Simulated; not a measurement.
# Magnetic state of K2CoF4 from several starts

Wanted: the moments of K2CoF4 and the energy of each order that was tried.

Calculated with an electronic-structure code; PBEsol with U = 2.8 eV on Co d; plane-wave spin-polarised DFT, collinear, default PAW files, self-consistent single point.

## Step 1: The structure

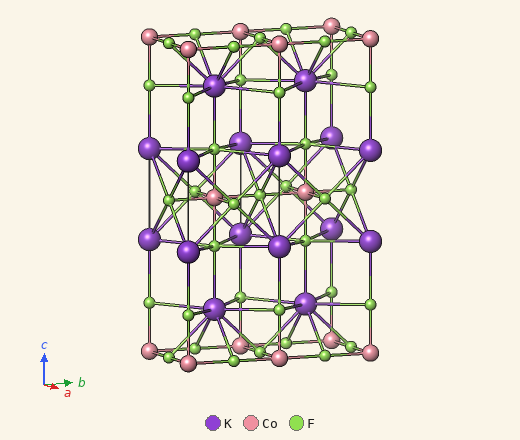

The starting structure, seen slightly off an axis (potassium purple, cobalt pink, fluorine green). 1×2×1 cells are drawn. This picture shows the conventional cell, with its axes. Some periodic images of atoms are drawn too.

## Step 2: Run 1 (ferro +)

A self-consistent run from these starting moments shows which magnetic state they lead to.

All moments start parallel, the simplest order.

Input file input.yaml:

```yaml
crystal:
  lattice:
    - [-2.062613, 2.062613, 6.609029]
    - [2.062613, -2.062613, 6.609029]
    - [2.062613, 2.062613, -6.609029]
  atoms:
    - { symbol: K, position: [0.355244, 0.355244, 0.0] }
    - { symbol: K, position: [0.644756, 0.644756, 0.0] }
    - { symbol: Co, position: [0.0, 0.0, 0.0], spin: 3.0 }
    - { symbol: F, position: [0.0, 0.5, 0.5] }
    - { symbol: F, position: [0.5, 0.0, 0.5] }
    - { symbol: F, position: [0.845836, 0.845836, 0.0] }
    - { symbol: F, position: [0.154164, 0.154164, 0.0] }
magnetization:
  spin_polarized: true
kpoints:
  mp_grid: { grid: [10, 10, 10] }
hamiltonian:
  xc: pbesol
  hubbard:
    sites: [{ species: Co, l: d, u_eff: 2.8 }]
    projectors: ortho-atomic
scf:
  occupations: { method: fermi_dirac, width: 0.02 }
checkpoint:
  write: ground.run
  compress: false
  write_wavefunctions: false
  write_every: 100000
```

Command:

```console
$ dft run input.yaml --threads 4 --pin off --max-ram 8192MiB --backend cpu --events-out ev --progress --plain --runs-dir out
```

Numbers of over 12 decimals in the logs are rounded to 6 here.

The program printed:

```text
basis.fft_grid_basis auto: the FFT boxes are laid along the combinations [[1, 0, 1], [0, 1, 1], [0, 0, 1]] of the cell's own vectors, 4.125, 4.125 and 7.224 Å long. The dense box has 30×30×50 points. Along the cell's own vectors, as sized, it would have 50×50×50, 2.78 times as many. Of the 16 symmetry operations that the crystal satisfies within crystal.symmetry.tolerance (time reversal apart; of a slab, those that k [...]
Engine: dft, aarch64-unknown-linux-gnu
Pseudopotentials: kind: paw
Pseudopotential: K, paw, valence charge 9, recommended cutoff 420 eV (normal), K.paw
Pseudopotential: Co, paw, valence charge 17, recommended cutoff 420 eV (normal), Co.paw
Pseudopotential: F, paw, valence charge 7, recommended cutoff 420 eV (normal), F.paw
Functional definition: PBEsol
  exchange = pbesol_x
  correlation = pbesol_c
Crystal: 7 atoms, lattice volume = 112.469 Å³
Basis set: ecut = 420 eV, 2187 PW (Γ), FFT grids on a1+a3, a2+a3, a3
Bands: 40, of which v1, the nominal top of the filled ones, is band 32 counted from 1 (31 counted from 0)
Symmetry: 16 space group operations
Space group: I4/mmm (ITA 139), of the structure as read, at distance tolerance 4.8e-5 Å
Magnetic group: BNS 139.531 (UNI 1191), of the structure as read, at distance tolerance 4.8e-5 Å
k-points: 102 of 1000
Non-local potential: K, projectors of the file, l = 0: 3, l = 1: 2, l = 2: 2
Non-local potential: Co, projectors of the file, l = 0: 3, l = 1: 2, l = 2: 3, l = 3: 1
Non-local potential: F, projectors of the file, l = 0: 2, l = 1: 2, l = 2: 1
PAW form: soft (Blöchl's): semilocal exchange-correlation on the pseudo side does not see the compensation charge
PAW frozen core: K, regenerated for the run's functional, and the local potential with it (the file was generated under x = pbe(κ = 0.804, μ = 0.219515), c = pbe(β = 0.066725))
PAW frozen core: Co, regenerated for the run's functional, and the local potential with it (the file was generated under x = pbe(κ = 0.804, μ = 0.219515), c = pbe(β = 0.066725))
PAW frozen core: F, regenerated for the run's functional, and the local potential with it (the file was generated under x = pbe(κ = 0.804, μ = 0.219515), c = pbe(β = 0.066725))
PAW one-centre angular grid: K, 110 points (default); XC on 64 Gauss nodes
PAW one-centre angular grid: Co, 590 points (default); XC on 64 Gauss nodes
PAW one-centre angular grid: F, 110 points (default); XC on 64 Gauss nodes
Initial density: superposition of atomic densities (chi_scale 0.1, normalization cell, long waves kept (reshape's long-wave potential 0.15 eV rms))
Starting moments: Σ|m| = 3 μB on 1 of 7 sites
Initial wavefunctions: pseudopotential atomic-orbital guess
Functional: x = pbesol(κ = 0.804, μ = 0.123457), c = pbesol(β = 0.046)
SCF iter   1: F=—  HF=-11354.539430 eV  |F-HF|=—  |Δ(HF+E_count)|=         —  Δρ=3.30e-1 (↑1.37e-1 ↓3.30e-1)  dr2=1.82e2  dr2_m=1.42e1  M=0.845 μB ∫|m|=0.863 μB  β_m=0.30  ethr=3.10e-3  ⟨swp⟩=8.5  Hψ=36735  notcnv=0
preconditioner: auto → Kerker (q_TF=auto, 2.477 Å⁻¹)  [metal: Δε(μ)=0.001 eV  Ē_g=13.922 eV  σ=0.020 eV  W_gap=0.02  n_scr=32 (ndim 8)  ℏωp=25.0 eV  f_vac=0.066  D(μ)=12.28/eV (n_scr^D=164)]
spin=Collinear: Kerker preconditioning applied to the charge; magnetization (m = ρ↑ − ρ↓) channel mixes plain (no charge-response kernel on spin).
SCF iter   2: F=—  HF=-11331.814876 eV  |F-HF|=—  |Δ(HF+E_count)|=    2.27e1  Δρ=8.67e-2 (↑3.53e-2 ↓8.67e-2)  dr2=6.37e0  dr2_m=1.47e0  M=3.000 μB ∫|m|=3.005 μB  β_m=1.00  ethr=3.10e-3  ⟨swp⟩=4.1  Hψ=23305  notcnv=0  defer=483
SCF iter   3: F=—  HF=-11330.314699 eV  |F-HF|=—  |Δ(HF+E_count)|=    1.50e0  Δρ=2.98e-2 (↑2.61e-2 ↓2.98e-2)  dr2=2.47e0  dr2_m=1.71e-2  M=3.000 μB ∫|m|=3.016 μB  β_m=1.00  ethr=3.10e-3  ⟨swp⟩=2.6  Hψ=17455  notcnv=0  defer=633
SCF iter   4: F=—  HF=-11330.401276 eV  |F-HF|=—  |Δ(HF+E_count)|=   8.66e-2  Δρ=1.21e-2 (↑1.21e-2 ↓1.15e-2)  dr2=7.28e-1  dr2_m=9.51e-3  M=3.000 μB ∫|m|=3.017 μB  β_m=0.30  ethr=3.10e-3  ⟨swp⟩=3.1  Hψ=17849  notcnv=0  defer=640
Mixer restart at iter 4: flushing history
spin-set hold released at iteration 4 (site moments contracting): the magnetisation degrees of freedom join the quasi-Newton model from the next iteration; the mixer history was flushed
SCF iter   5: F=—  HF=-11330.509606 eV  |F-HF|=—  |Δ(HF+E_count)|=   1.08e-1  Δρ=1.23e-2 (↑6.83e-3 ↓1.23e-2)  dr2=4.55e-1  dr2_m=2.69e-2  M=3.000 μB ∫|m|=3.024 μB  β_m=0.60  ethr=1.15e-3  ⟨swp⟩=2.0  Hψ=13327  notcnv=0  defer=633
SCF iter   6: F=—  HF=-11330.757625 eV  |F-HF|=—  |Δ(HF+E_count)|=   2.48e-1  Δρ=5.61e-3 (↑4.21e-3 ↓5.61e-3)  dr2=2.25e-1  dr2_m=3.43e-3  M=3.000 μB ∫|m|=3.027 μB  β_m=0.80  ethr=7.22e-4  ⟨swp⟩=2.4  Hψ=10808  notcnv=0  defer=612
SCF iter   7: F=—  HF=-11330.737907 eV  |F-HF|=—  |Δ(HF+E_count)|=   1.97e-2  Δρ=2.20e-3 (↑2.16e-3 ↓2.20e-3)  dr2=5.64e-2  dr2_m=8.20e-5  M=3.000 μB ∫|m|=3.027 μB  β_m=0.90  ethr=3.58e-4  ⟨swp⟩=3.9  Hψ=16146  notcnv=0  defer=598
SCF iter   8: F=—  HF=-11330.728057 eV  |F-HF|=—  |Δ(HF+E_count)|=   9.85e-3  Δρ=1.91e-3 (↑1.12e-3 ↓1.91e-3)  dr2=1.48e-2  dr2_m=3.83e-4  M=3.000 μB ∫|m|=3.025 μB  β_m=0.95  ethr=8.96e-5  ⟨swp⟩=3.9  Hψ=14726  notcnv=0  defer=583
SCF iter   9: F=—  HF=-11330.725446 eV  |F-HF|=—  |Δ(HF+E_count)|=   2.61e-3  Δρ=1.24e-3 (↑1.24e-3 ↓1.21e-3)  dr2=5.89e-3  dr2_m=2.95e-5  M=3.000 μB ∫|m|=3.026 μB  β_m=0.83  ethr=2.35e-5  ⟨swp⟩=3.3  Hψ=15539  notcnv=0  defer=570
[...]
SCF 1 converged in 17 iterations: F = -11330.723733 eV  dr2 = 1.04e-8
  greatest PAW one-centre occupation: 1.004 electrons in one spin orbital (limit 2), on the Co atom at site 2 (counted from 0), in its partial waves of l = 1
Symmetry: 4 space group operations
k-points: 282 of 1000
Initial density: read from a saved state, or passed on in memory by an earlier SCF of this step, an earlier step, the calling program or the single point that the run made first
Starting moments: Σ|m| = 3 μB on 1 of 7 sites; this step starts from the density that it was given
[...]
preconditioner: auto → Resta (q_TF=auto, 2.477 Å⁻¹)  ε∞=3.7  [insulator: Δε(μ)=2.064 eV  Ē_g=15.126 eV  σ=0.020 eV  W_gap=1.00  n_scr=32 (ndim 8)  ℏωp=25.0 eV  f_vac=0.151  D(μ)=0.00/eV (n_scr^D=0)  ε∞_Penn≈3.7]
spin=Collinear: Resta preconditioning applied to the charge; magnetization (m = ρ↑ − ρ↓) channel mixes plain (no charge-response kernel on spin).
[...]
SCF iter   6: F=—  HF=-11331.358712 eV  |F-HF|=—  |Δ(HF+E_count)|=   6.18e-5  Δρ=1.03e-5 (↑9.14e-6 ↓1.03e-5)  dr2=2.74e-7  dr2_m=1.67e-8  M=3.000 μB ∫|m|=3.029 μB  ethr=3.96e-9  ⟨swp⟩=1.0  Hψ=65534  notcnv=0
SCF iter   7: F=-11331.358712 eV  HF=-11331.358712 eV  |F-HF|=4.83e-9  |Δ(HF+E_count)|=   2.44e-7  Δρ=1.80e-6 (↑1.80e-6 ↓1.18e-6)  dr2=5.68e-9  dr2_m=3.01e-10  M=3.000 μB ∫|m|=3.029 μB  ethr=1.59e-10  ⟨swp⟩=1.0  Hψ=65192  notcnv=0
SCF iter   8: F=-11331.358712 eV  HF=-11331.358712 eV  |F-HF|=4.81e-9  |Δ(HF+E_count)|=  1.46e-11  Δρ=1.79e-6 (↑1.79e-6 ↓1.17e-6)  dr2=5.67e-9  dr2_m=3.03e-10  M=3.000 μB ∫|m|=3.029 μB  ethr=9.02e-12  ⟨swp⟩=1.0  Hψ=81552  notcnv=0
SCF 2 converged in 8 iterations: F = -11331.358712 eV  dr2 = 5.67e-9
iter 1 solved again at ethr=1.36e-7 eV; its pass at ethr=3.10e-3 eV (dr2=8.55e-5 eV) is discarded
SCF iter   1: F=—  HF=-11331.358712 eV  |F-HF|=—  |Δ(HF+E_count)|=         —  Δρ=1.84e-6 (↑1.84e-6 ↓1.27e-6)  dr2=6.23e-9  dr2_m=3.36e-10  M=3.000 μB ∫|m|=3.029 μB  β_m=0.30  ethr=1.36e-7  ⟨swp⟩=3.0  Hψ=165707  notcnv=0
eigensolver tolerance schedule: the retry pair's looser diagonalisation over-reported the residual by 13726.59 of it (diagonalisation noise at 1.51 of the residual, at the tolerance the schedule requests for it); recorded, not acted on — ethr = c·dr2/N_el stays at c = 1.0e-1
preconditioner: auto → Resta (q_TF=auto, 2.477 Å⁻¹)  ε∞=3.7  [insulator: Δε(μ)=2.448 eV  Ē_g=15.144 eV  σ=0.020 eV  W_gap=1.00  n_scr=32 (ndim 8)  ℏωp=25.0 eV  f_vac=0.151  D(μ)=0.00/eV (n_scr^D=0)  ε∞_Penn≈3.7]
spin=Collinear: Resta preconditioning applied to the charge; magnetization (m = ρ↑ − ρ↓) channel mixes plain (no charge-response kernel on spin).
SCF iter   2: F=-11331.358712 eV  HF=-11331.358712 eV  |F-HF|=1.11e-9  |Δ(HF+E_count)|=   2.76e-8  Δρ=9.55e-7 (↑9.55e-7 ↓6.20e-7)  dr2=1.72e-9  dr2_m=2.18e-10  M=3.000 μB ∫|m|=3.029 μB  ethr=9.89e-12  ⟨swp⟩=6.1  Hψ=75802  notcnv=0
SCF 3 converged in 2 iterations: F = -11331.358712 eV  dr2 = 1.72e-9
Initial wavefunctions: those read from a saved state, or passed on in memory by an earlier step or the calling program
iter 1 solved again at ethr=2.75e-12 eV; its pass at ethr=1.59e-6 eV (dr2=1.73e-9 eV) is discarded
SCF iter   1: F=—  HF=-11331.358712 eV  |F-HF|=—  |Δ(HF+E_count)|=         —  Δρ=9.57e-7 (↑9.57e-7 ↓6.23e-7)  dr2=1.73e-9  dr2_m=2.18e-10  M=3.000 μB ∫|m|=3.029 μB  ethr=2.75e-12  ⟨swp⟩=1.0  Hψ=112690  notcnv=0
spin=Collinear: Resta preconditioning applied to the charge; magnetization (m = ρ↑ − ρ↓) channel mixes plain (no charge-response kernel on spin).
SCF iter   2: F=—  HF=-11331.358712 eV  |F-HF|=—  |Δ(HF+E_count)|=   4.80e-8  Δρ=1.69e-5 (↑9.60e-6 ↓1.69e-5)  dr2=5.21e-7  dr2_m=4.82e-8  M=3.000 μB ∫|m|=3.029 μB  ethr=1.59e-6  ⟨swp⟩=1.0  Hψ=73102  notcnv=0
SCF iter   3: F=-11331.358712 eV  HF=-11331.358712 eV  |F-HF|=1.02e-9  |Δ(HF+E_count)|=   4.71e-8  Δρ=9.03e-7 (↑7.30e-7 ↓9.03e-7)  dr2=1.24e-9  dr2_m=1.62e-10  M=3.000 μB ∫|m|=3.029 μB  ethr=1.59e-10  ⟨swp⟩=1.0  Hψ=47376  notcnv=0
an SCF along what the orbitals of the run's state read of its open shells (or to have them read: on a GPU, or by another smearing), with 12 of the crystal's symmetry operations given up (282 k-points in place of 102), reached no lower state that the run goes on to. This is no proof of a minimum
SCF converged after 2 iterations
Stability not told: the SCF's own minimisation came to no verdict on its close; the lowest value that the minimisation read is 3.4e-2 (residual 5.0e-4): no lower mode is shown, and none is ruled out
Magnetization: 3.0000 μB (33.0000 up, 30.0000 down)
Absolute magnetization: 3.0271 μB (∫|ρ↑−ρ↓|, with the PAW one-centre terms)
Spin contamination: 0.0031 ħ² per cell (⟨S²⟩ above its minimum at these occupations)
Per-site moments (μB) at R_I (Å): [(0.000320907, 1.096378), (0.000320907, 1.096378), (2.596592, 0.840571), (0.059093, 0.850828), (0.059093, 0.850828), (0.040353, 0.840571), (0.040353, 0.840571)]
Free energy (F): -11331.358712 eV
Harris-Foulkes:  -11331.358712 eV  (|F-HF|=1.11e-9)
Internal energy: -11331.358712 eV  (E = F + TS)
E sigma→0 (E₀):  -11331.358712 eV
Fermi energy:    5.606330 eV
--- Per-component energies (eV) ---
  E_band       = -782.593219
  E_kinetic    = 1771.303230
  E_local      = -8732.535545  (includes V_loc(G=0)·N_el)
  E_nonlocal   = 791.617196
  E_hartree    = 3570.211728
  E_xc         = -734.841516
  E_vxc        = -931.567348  (∫ρ·V_xc dr)
  E_hubbard    = 0.362363  (on-site DFT+U / exact-exchange correction)
  E_vhub       = -9.431102  (the Hubbard potential's part of the band-sum identity)
  E_paw        = -3784.148415  (= ΣΔE_a)
  E_vpaw       = -812.413419  (= ΣTr[D̂ρ^β])
  E_aug_tail   = 0.008313  (compensation charges beyond the density's cutoff)
  E_ewald      = -4213.910025
  E_core_change = 0.573960  (= ΣΔE_core)
  E_smearing   = -0.000000  (= −TS)
  E_closure    = -0.000000  (closes the sum)
  Σ components = -11331.358712   (vs F -11331.358712, Δ=0.00e0)
--- Band table (eV; the first three rows and the last of 564) ---
  k-point 0 ↑: bands = [... 28 lower, 1.7839, 1.8176, 2.2324, 2.6093, 2.6540, 7.9110, 11.2648, 11.4823, ... 4 higher]
  k-point 1 ↑: bands = [... 28 lower, 1.7809, 1.9801, 2.2707, 2.6124, 2.8571, 8.2339, 11.3590, 11.5374, ... 4 higher]
  k-point 2 ↑: bands = [... 28 lower, 1.9325, 2.4332, 2.6141, 2.6950, 3.2100, 9.0726, 11.5067, 11.6285, ... 4 higher]
  k-point 281 ↓: bands = [... 28 lower, 3.5398, 3.9225, 6.8540, 7.4035, 7.5306, 9.2957, 9.6702, 11.0683, ... 4 higher]
Occupation matrices written to <dir>
```

Wall time 13 min (4 threads of Arm Neoverse N1, shared host); peak memory 5.7 GiB.

The column dr2 measures how far the density is from self-consistency, as an energy; F and HF (Harris–Foulkes) agree once it is small.

Site moment by atom:

| atom | site moment (μB) |
| --- | --- |
| K1 | 0.00 |
| K2 | 0.00 |
| Co3 | 2.60 |
| F4 | 0.06 |
| F5 | 0.06 |
| F6 | 0.04 |
| F7 | 0.04 |

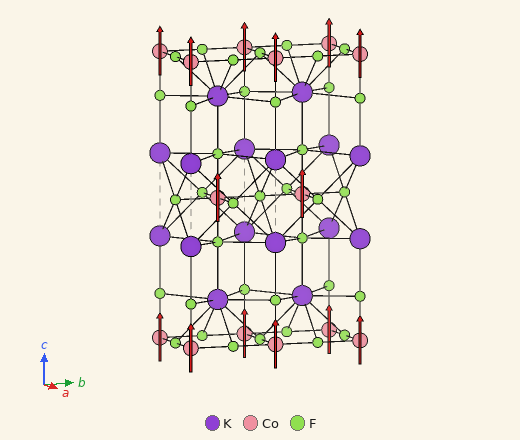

Site moment as arrows, the longest 2.60 μB. Up and down stand for the sign. Arrows give size and sign along the axis of quantisation, drawn up and down the page. 1×2×1 conventional cells are drawn. Some periodic images of atoms are drawn too.

The run ends ferromagnetic, with moments up to 2.60 μB.

## Step 3: Start 2: antiferro q=(0,0,1/2) +−

Wavevectors q are in fractions of the reciprocal vectors of the first cell as typed.

Now an order with opposed moments, at the same cutoff and smearing.

To compare like with like, the orbital state of the lowest run so far is carried over.

This order needs a doubled cell of 14 atoms.

Input file input.yaml:

```yaml
crystal:
  lattice:
    - [-2.062613, 2.062613, 6.609029]
    - [2.062613, -2.062613, 6.609029]
    - [4.125226, 4.125226, -13.218058]
  atoms:
    - { symbol: K, position: [0.355244, 0.355244, 0.0] }
    - { symbol: K, position: [0.355244, 0.355244, 0.5] }
    - { symbol: K, position: [0.644756, 0.644756, 0.0] }
    - { symbol: K, position: [0.644756, 0.644756, 0.5] }
    - { symbol: Co, position: [0.0, 0.0, 0.0], spin: 3.0 }
    - { symbol: Co, position: [0.0, 0.0, 0.5], spin: -3.0 }
    - { symbol: F, position: [0.0, 0.5, 0.25] }
    - { symbol: F, position: [0.0, 0.5, 0.75] }
    - { symbol: F, position: [0.5, 0.0, 0.25] }
    - { symbol: F, position: [0.5, 0.0, 0.75] }
    - { symbol: F, position: [0.845836, 0.845836, 0.0] }
    - { symbol: F, position: [0.845836, 0.845836, 0.5] }
    - { symbol: F, position: [0.154164, 0.154164, 0.0] }
    - { symbol: F, position: [0.154164, 0.154164, 0.5] }
magnetization:
  spin_polarized: true
kpoints:
  mp_grid: { grid: [10, 10, 5] }
hamiltonian:
  xc: pbesol
  hubbard:
    occupation_matrices:
      a2_more:
        matrix:
          - [0.9971, 0.0, 0.0, 0.0, 0.0]
          - [0.0, 0.998, 0.0, 0.0, 0.0]
          - [0.0, 0.0, 0.998, 0.0, 0.0]
          - [0.0, 0.0, 0.0, 0.9969, 0.0]
          - [0.0, 0.0, 0.0, 0.0, 0.998]
      a2_less:
        matrix:
          - [0.1656, -0.0547, 0.0547, 0.0, 0.1658]
          - [-0.0547, 0.5926, 0.3777, -0.106, -0.2501]
          - [0.0547, 0.3777, 0.5926, -0.106, 0.2501]
          - [0.0, -0.106, -0.106, 0.1247, 0.0]
          - [0.1658, -0.2501, 0.2501, 0.0, 0.7874]
    sites:
      - { site: 4, l: d, u_eff: 2.8, starting_ns: [{ spin: up, occupation_matrix: a2_more }, { spin: down, occupation_matrix: a2_less }] }
      - { site: 5, l: d, u_eff: 2.8, starting_ns: [{ spin: up, occupation_matrix: a2_less }, { spin: down, occupation_matrix: a2_more }] }
    projectors: ortho-atomic
scf:
  occupations: { method: fermi_dirac, width: 0.02 }
  lower_state_search: "off"
checkpoint:
  write: ground.run
  compress: false
  write_wavefunctions: false
  write_every: 100000
output:
  write_density: true
  write_potential: true
  elf: true
  volumetric_format: npy
```

The program printed:

```text
Warning: crystal.symmetry: narrowed to the stabiliser of the occupation matrices — unitary ops 8 → 4, anti-unitary 8 → 4; lowered by the specified shells (site 4, l: d), (site 5, l: d); largest admitted image defect 8.9e-16, smallest excluded 5.0e-1 — at a splitting's scale: the group the occupation matrices' own texture admits
[...]
Crystal: 14 atoms, lattice volume = 224.938 Å³
Basis set: ecut = 420 eV, 4401 PW (Γ), FFT grids on a1−a2, a2, a1+a2+a3
Bands: 80, of which v1, the nominal top of the filled ones, is band 63 counted from 1 (62 counted from 0)
Symmetry: 4 space group operations
k-points: 156 of 500
[...]
Starting moments: Σ|m| = 6 μB on 2 of 14 sites
[...]
SCF iter   1: F=—  HF=-22707.268686 eV  |F-HF|=—  |Δ(HF+E_count)|=         —  Δρ=2.49e-1 (↑2.49e-1 ↓2.49e-1)  dr2=3.52e2  dr2_m=2.73e1  M=0.000 μB ∫|m|=0.977 μB  β_m=0.30  ethr=3.10e-3  ⟨swp⟩=7.1  Hψ=50836  notcnv=0  defer=614
[...]
SCF iter  20: F=-22662.816749 eV  HF=-22662.816749 eV  |F-HF|=4.91e-8  |Δ(HF+E_count)|=   6.10e-7  Δρ=4.94e-6 (↑4.94e-6 ↓4.94e-6)  dr2=8.29e-8  dr2_m=9.09e-9  M=0.000 μB ∫|m|=5.826 μB  ethr=3.84e-11  ⟨swp⟩=4.2  Hψ=39706  notcnv=0
SCF 1 converged in 20 iterations: F = -22662.816749 eV  dr2 = 8.29e-8
[...]
SCF converged after 20 iterations
Magnetization: 0.0000 μB (63.0000 up, 63.0000 down)
Absolute magnetization: 5.8237 μB (∫|ρ↑−ρ↓|, with the PAW one-centre terms)
[...]
Per-site moments (μB) at R_I (Å): [(0.000571225, 1.096378), (-0.000571225, 1.096378), (0.000571225, 1.096378), (-0.000571225, 1.096378), (2.567590, 0.840571), (-2.567590, 0.840571), (2.35352296260521e-17, 0.850828), (-1.0437470804320249e-17, 0.850828), (-1.470207477275917e-17, 0.850828), (1.807797922646632e-17, 0.850828), (0.037421, 0.840571), (-0.037421, 0.840571), (0.037421, 0.840571), (-0.037421, 0.840571)]
Free energy (F): -22662.816749 eV
[...]
Internal energy: -22662.816749 eV  (E = F + TS)
E sigma→0 (E₀):  -22662.816749 eV
Fermi energy:    5.619174 eV
[...]
--- Specified on-site occupations, and those of the state reported ---
  electrons in the specified blocks: 14.5018 specified, 14.5382 found
  site 4 (l=d) ↓: largest change of an orbital's occupation 0.0275; electrons 2.2629 specified, 2.2832 found; spectral distance 0.0161
  site 5 (l=d) ↑: largest change of an orbital's occupation 0.0275; electrons 2.2629 specified, 2.2832 found; spectral distance 0.0161
[...]
--- Band table (eV; the first three rows and the last of 312) ---
  k-point 0 ↑: bands = [... 59 lower, 2.9233, 3.2628, 4.1132, 4.2034, 7.0554, 7.8492, 8.0829, 8.2420, ... 13 higher]
  k-point 1 ↑: bands = [... 59 lower, 3.0035, 3.3235, 4.1033, 4.1828, 7.0545, 7.9345, 8.1704, 8.3307, ... 13 higher]
  k-point 2 ↑: bands = [... 59 lower, 3.1276, 3.4082, 4.0859, 4.1465, 7.0530, 7.9680, 8.0592, 9.1502, ... 13 higher]
  k-point 155 ↓: bands = [... 59 lower, 3.1224, 3.4689, 4.1054, 4.1345, 7.0759, 7.9853, 8.0571, 9.9862, ... 13 higher]
Occupation matrices written to <dir>
```

Elapsed: 3.3 min, on 4 threads; peak memory 3.7 GiB; 13 min of CPU time.

Site moment by atom:

| atom | site moment (μB) |
| --- | --- |
| K1 | 0.00 |
| K2 | 0.00 |
| K3 | 0.00 |
| K4 | 0.00 |
| Co5 | 2.57 |
| Co6 | -2.57 |
| F7 | 0.00 |
| F8 | 0.00 |
| F9 | 0.00 |
| F10 | 0.00 |
| F11 | 0.04 |
| F12 | -0.04 |
| F13 | 0.04 |
| F14 | -0.04 |

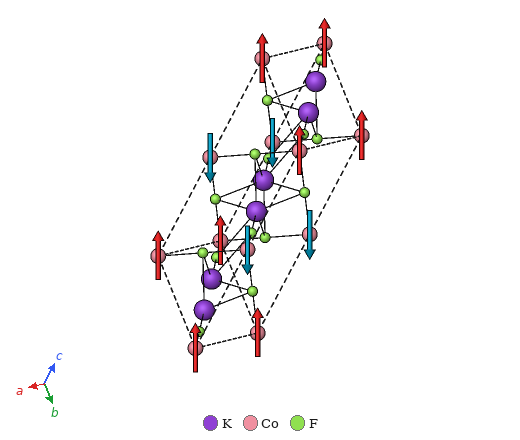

Site moment as arrows, the longest 2.57 μB. Up and down stand for the sign. Arrows give size and sign along the axis of quantisation, drawn up and down the page. The two directions have two colours. Some periodic images of atoms are drawn too.

The run ends antiferromagnetic, with moments up to 2.57 μB, 7.09 meV an atom below the first run in free energy.

[end of part 1 of 2]

[Logs and program files are shortened in this print: banners, set-up blocks, solver, clock and traceback lines can be left out without a mark of their own.]

[Logs are printed without paths, hosts, clocks, repeated set-up lines and the standing remarks that a program may print on its own settings, such as how far it seeks lower states.]

[Hosts, paths, dates, database ids (printed as entryN), source tags and the programs' standing remarks are cut or masked in the printed files.]

[Where a cell is said to come from a database of computed structures, the database is the Materials Project.]
